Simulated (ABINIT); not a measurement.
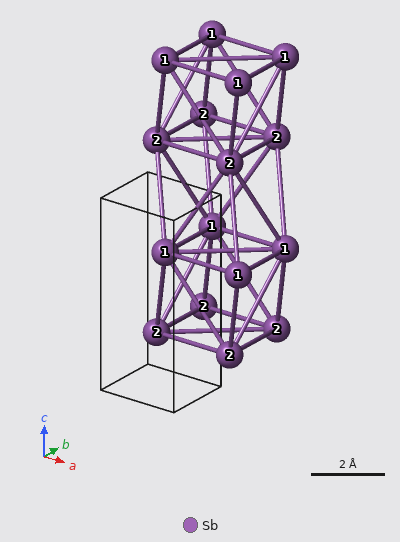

Figure 1. The structure (ball-and-stick view of the cell of the calculation, repeated 2 × 2 × 2, seen slightly off an axis; atoms are numbered from 1 in the order of the input).

## Run report: Sb, phonon calculation (part 1 of 2)

System: Sb (P6₃/mmc, 2 atoms in the cell).
Method: Kohn-Sham DFT of a periodic cell, LDA, HGH LDA, no spin polarisation (ABINIT 10.8.3).

The structure derives from a Materials Project entry.

## What the program printed
```
.Version 10.8.3 of ABINIT
 DATASET    1 : space group P6_3/m m c (#194); Bravais hP (primitive hexag.)
================================================================================
 Values of the parameters that define the memory need for DATASET  1.
     intxc =       0    ionmov =       0      iscf =       7    lmnmax =       6
     lnmax =       6     mgfft =      36  mpssoang =       3    mqgrid =    3001
     natom =       2  nloc_mem =       1    nspden =       1   nspinor =       1
    nsppol =       1      nsym =      24    n1xccc =       0    ntypat =       1
    occopt =       3   xclevel =       1
       mpw =         923          nfft =       20736          nkpt =          20
================================================================================
================================================================================

 DATASET    2 : space group P6_3/m m c (#194); Bravais hP (primitive hexag.)
================================================================================
 Values of the parameters that define the memory need for DATASET  2 (RF).
     intxc =       0      iscf =       7    lmnmax =       6     lnmax =       6
     mgfft =      36  mpssoang =       3    mqgrid =    3001     natom =       2
  nloc_mem =       1    nspden =       1   nspinor =       1    nsppol =       1
      nsym =      24    n1xccc =       0    ntypat =       1    occopt =       3
   xclevel =       1
      nfft =       20736          nkpt =         128
================================================================================
================================================================================

--------------------------------------------------------------------------------
------------- Echo of variables that govern the present computation ------------
--------------------------------------------------------------------------------
 -outvars: echo values of preprocessed input variables --------
            acell      1.0000000000E+00  1.0000000000E+00  1.0000000000E+00 Bohr
              amu      1.21753000E+02
             ecut      1.40000000E+01 Hartree
           getwfk1          0
           getwfk2          1
              ixc           7
           jdtset        1    2
                       outvar_i_n : Printing only first  50 k-points.
           kptopt1          1
           kptopt2          2
         kptrlatt        8    0    0      0    8    0      0    0    4
          kptrlen      4.13484219E+01
            natom           2
            nband1         13
            nband2         13
           nbdbuf1          4
           nbdbuf2          2
           ndtset           2
            ngfft          24      24      36
             nkpt1         20
             nkpt2        128
            nline1          6
            nline2          4
             nqpt1          0
             nqpt2          1
            nstep          80
             nsym          24
           ntypat           1
                       prtocc : prtvol=0, do not print more k-points.
           occopt           3
        optdriver1          0
        optdriver2          1
           prtden           0
        prtebands           0
           prteig           0
            prtwf1          1
            prtwf2          0
           rfphon1          0
           rfphon2          1
            rprim      6.3391475473E+00  0.0000000000E+00  0.0000000000E+00
                      -3.1695737737E+00  5.4898628143E+00  0.0000000000E+00
                       0.0000000000E+00  0.0000000000E+00  1.0337105486E+01
           shiftk      0.00000000E+00  0.00000000E+00  5.00000000E-01
          spgroup         194
           tolvrs1     1.00000000E-15
           tolvrs2     1.00000000E-09
           tolwfr1     1.00000000E-14
           tolwfr2     0.00000000E+00
           tsmear      1.83746611E-03 Hartree
            typat      1  1
                       outvars : Printing only first  50 k-points.
           xangst      1.6772662081E+00  9.6837009678E-01  4.1026204847E+00
                      -1.7639225548E-11  1.9367401936E+00  1.3675401616E+00
            xcart      3.1695737736E+00  1.8299542714E+00  7.7528291146E+00
                      -3.3333305359E-11  3.6599085429E+00  2.5842763716E+00
             xred      6.6666666667E-01  3.3333333333E-01  7.5000000000E-01
                       3.3333333333E-01  6.6666666667E-01  2.5000000000E-01
            znucl       51.00000

================================================================================

 chkinp: Checking input parameters for consistency, jdtset=   1.

 chkinp: Checking input parameters for consistency, jdtset=   2.

================================================================================
== DATASET  1 ==================================================================

--- !DatasetInfo
iteration_state: {dtset: 1, }
dimensions: {natom: 2, nkpt: 20, mband: 13, nsppol: 1, nspinor: 1, nspden: 1, mpw: 923, }
cutoff_energies: {ecut:  14.0, pawecutdg:  -1.0, }
electrons: {nelect:   1.00000000E+01, charge:   0.00000000E+00, occopt:   3.00000000E+00, tsmear:   1.83746611E-03, }
meta: {optdriver: 0, ionmov: 0, optcell: 0, iscf: 7, paral_kgb: 0, }
...

 Exchange-correlation functional for the present dataset will be:
  LDA: Perdew-Wang 92 LSD fit to Ceperley-Alder data - ixc=7
  J.P.Perdew and Y.Wang, PRB 45, 13244 (1992)

 Real(R)+Recip(G) space primitive vectors, cartesian coordinates (Bohr,Bohr^-1):
 R(1)=  6.3391475  0.0000000  0.0000000  G(1)=  0.1577499  0.0910770  0.0000000
 R(2)= -3.1695738  5.4898628  0.0000000  G(2)=  0.0000000  0.1821539  0.0000000
 R(3)=  0.0000000  0.0000000 10.3371055  G(3)=  0.0000000  0.0000000  0.0967389
 Unit cell volume ucvol=  3.5974213E+02 bohr^3
 Angles (23,13,12)=  9.00000000E+01  9.00000000E+01  1.20000000E+02 degrees

 getcut: wavevector=  0.0000  0.0000  0.0000  ngfft=  24  24  36
         ecut(hartree)=     14.000   => boxcut(ratio)=   2.06764

--- Pseudopotential description ------------------------------------------------
- pspini: atom type   1  psp file is ./Sb.hgh
  51.00000   5.00000     10605                znucl, zion, pspdat
    3    1    2    0      2001   0.00000      pspcod,pspxc,lmax,lloc,mmax,r2well

 pspatm : COMMENT -
  the projectors are not normalized,
  so that the KB energies are not consistent with
  definition in PRB44, 8503 (1991).
  However, this does not influence the results obtained hereafter.

   6.50880220E+02                                ecore*ucvol(ha*bohr**3)
--------------------------------------------------------------------------------

================================================================================

--- !BeginCycle
iteration_state: {dtset: 1, }
solver: {iscf: 7, nstep: 80, nline: 6, wfoptalg: 0, }
tolerances: {tolwfr: 1.00E-14, tolvrs: 1.00E-15, }
...

     iter   Etot(hartree)      deltaE(h)  residm     vres2
 ETOT  1  -11.195623676548    -1.120E+01 7.101E-03 1.080E+01
 ETOT  2  -11.204678450389    -9.055E-03 7.729E-08 2.323E-01
 ETOT  3  -11.204776333928    -9.788E-05 3.608E-06 5.548E-04
 ETOT  4  -11.204776506463    -1.725E-07 5.450E-09 3.759E-06
 ETOT  5  -11.204776507225    -7.616E-10 4.272E-11 6.484E-08
 ETOT  6  -11.204776507240    -1.554E-11 8.846E-13 6.009E-10
 ETOT  7  -11.204776507240    -1.457E-13 9.972E-15 2.969E-12
 ETOT  8  -11.204776507240    -7.283E-14 9.422E-15 3.226E-14
 ETOT  9  -11.204776507240     3.197E-14 9.490E-15 2.153E-16

 At SCF step    9  max residual=  9.49E-15 < tolwfr=  1.00E-14 AND vres2   =  2.15E-16 < tolvrs=  1.00E-15 =>converged.

 Cartesian components of stress tensor (hartree/bohr^3)
  sigma(1 1)=  1.08981729E-04  sigma(3 2)=  0.00000000E+00
  sigma(2 2)=  1.08981729E-04  sigma(3 1)=  0.00000000E+00
  sigma(3 3)=  5.44923950E-05  sigma(2 1)=  4.68004975E-14

--- !ResultsGS
iteration_state: {dtset: 1, }
comment   : Summary of ground state results
lattice_vectors:
- [  6.3391475,   0.0000000,   0.0000000, ]
- [ -3.1695738,   5.4898628,   0.0000000, ]
- [  0.0000000,   0.0000000,  10.3371055, ]
lattice_lengths: [   6.33915,    6.33915,   10.33711, ]
lattice_angles: [ 90.000,  90.000, 120.000, ] # degrees, (23, 13, 12)
lattice_volume:   3.5974213E+02
convergence: {deltae:  3.197E-14, res2:  2.153E-16, residm:  9.490E-15, diffor: null, }
etotal    :  -1.12047765E+01
entropy   :   0.00000000E+00
fermie    :   1.14677378E-01
cartesian_stress_tensor: # hartree/bohr^3
- [  1.08981729E-04,   4.68004975E-14,   0.00000000E+00, ]
- [  4.68004975E-14,   1.08981729E-04,   0.00000000E+00, ]
- [  0.00000000E+00,   0.00000000E+00,   5.44923950E-05, ]
pressure_GPa:  -2.6720E+00
xred      :
- [  6.6667E-01,   3.3333E-01,   7.5000E-01, Sb]
- [  3.3333E-01,   6.6667E-01,   2.5000E-01, Sb]
cartesian_forces: # hartree/bohr
- [ -5.30955701E-30,  -4.83588100E-41,  -0.00000000E+00, ]
- [  5.30955701E-30,   4.83574087E-41,  -0.00000000E+00, ]
force_length_stats: {min:   5.30955701E-30, max:   5.30955701E-30, mean:   5.30955701E-30, }
...

 Integrated electronic density in atomic spheres:
 ------------------------------------------------
 Atom  Sphere_radius  Integrated_density
    1        2.00000          1.48573340
    2        2.00000          1.48573340
================================================================================

 ----iterations are completed or convergence reached----

 Mean square residual over all n,k,spin=   24.507E-16; max=  94.896E-16
 reduced coordinates (array xred) for    2 atoms
       0.666666666667      0.333333333333      0.750000000000
       0.333333333333      0.666666666667      0.250000000000
 rms dE/dt=  4.5573E-29; max dE/dt=  0.0000E+00; dE/dt below (all hartree)
    1      -0.000000000000     -0.000000000000      0.000000000000
    2      -0.000000000000      0.000000000000      0.000000000000

 cartesian coordinates (angstrom) at end:
    1      1.67726620814471     0.96837009678017     4.10262048471480
    2     -0.00000000001764     1.93674019356034     1.36754016157160

 cartesian forces (hartree/bohr) at end:
    1     -0.00000000000000    -0.00000000000000    -0.00000000000000
    2      0.00000000000000     0.00000000000000    -0.00000000000000
 frms,max,avg= 3.0654742E-30 5.3095570E-30   0.000E+00  0.000E+00  0.000E+00 h/b

 cartesian forces (eV/Angstrom) at end:
    1     -0.00000000000000    -0.00000000000000    -0.00000000000000
    2      0.00000000000000     0.00000000000000    -0.00000000000000
 frms,max,avg= 1.5763302E-28 2.7302840E-28   0.000E+00  0.000E+00  0.000E+00 e/A
 length scales=  1.000000000000  1.000000000000  1.000000000000 bohr
              =  0.529177210544  0.529177210544  0.529177210544 angstroms
 Fermi (or HOMO) energy (hartree) =   0.11468   Average Vxc (hartree)=  -0.34107
 Eigenvalues (hartree) for nkpt=  20  k points:
 kpt#   1, nband= 13, wtk=  0.00781, kpt=  0.0000  0.0000  0.1250 (reduced coord)
  -0.36917   -0.24713   -0.08850    0.24010    0.24010    0.27609    0.29450    0.29450
   0.40504    0.46525    0.48481    0.48481    0.51667
      occupation numbers for kpt#   1
   2.00000    2.00000    2.00000    0.00000    0.00000    0.00000    0.00000    0.00000
   0.00000    0.00000    0.00000    0.00000    0.00000
 prteigrs : prtvol=0 or 1, do not print more k-points.

--- !EnergyTerms
iteration_state     : {dtset: 1, }
comment             : Components of total free energy in Hartree
kinetic             :  3.51975093040337E+00
hartree             :  1.64127607192358E-01
xc                  : -2.79477771026917E+00
Ewald energy        : -1.27911102293720E+01
psp_core            :  1.80929662486044E+00
local_psp           : -1.41598552302909E+00
non_local_psp       :  3.04711321044114E-01
internal            : -1.12039869791700E+01
'-kT*entropy'       : -7.89528070445576E-04
total_energy        : -1.12047765072404E+01
total_energy_eV     : -3.04897501338413E+02
band_energy         : -9.06935445738181E-01
...

 Cartesian components of stress tensor (hartree/bohr^3)
  sigma(1 1)=  1.08981729E-04  sigma(3 2)=  0.00000000E+00
  sigma(2 2)=  1.08981729E-04  sigma(3 1)=  0.00000000E+00
  sigma(3 3)=  5.44923950E-05  sigma(2 1)=  4.68004975E-14

-Cartesian components of stress tensor (GPa)         [Pressure= -2.6720E+00 GPa]
- sigma(1 1)=  3.20635317E+00  sigma(3 2)=  0.00000000E+00
- sigma(2 2)=  3.20635317E+00  sigma(3 1)=  0.00000000E+00
- sigma(3 3)=  1.60322161E+00  sigma(2 1)=  1.37691817E-09

================================================================================
== DATASET  2 ==================================================================

--- !DatasetInfo
iteration_state: {dtset: 2, }
dimensions: {natom: 2, nkpt: 128, mband: 13, nsppol: 1, nspinor: 1, nspden: 1, mpw: 923, }
cutoff_energies: {ecut:  14.0, pawecutdg:  -1.0, }
electrons: {nelect:   1.00000000E+01, charge:   0.00000000E+00, occopt:   3.00000000E+00, tsmear:   1.83746611E-03, }
meta: {optdriver: 1, rfphon: 1, }
...

 mkfilename : getwfk/=0, take file _WFK from output of DATASET   1.
```
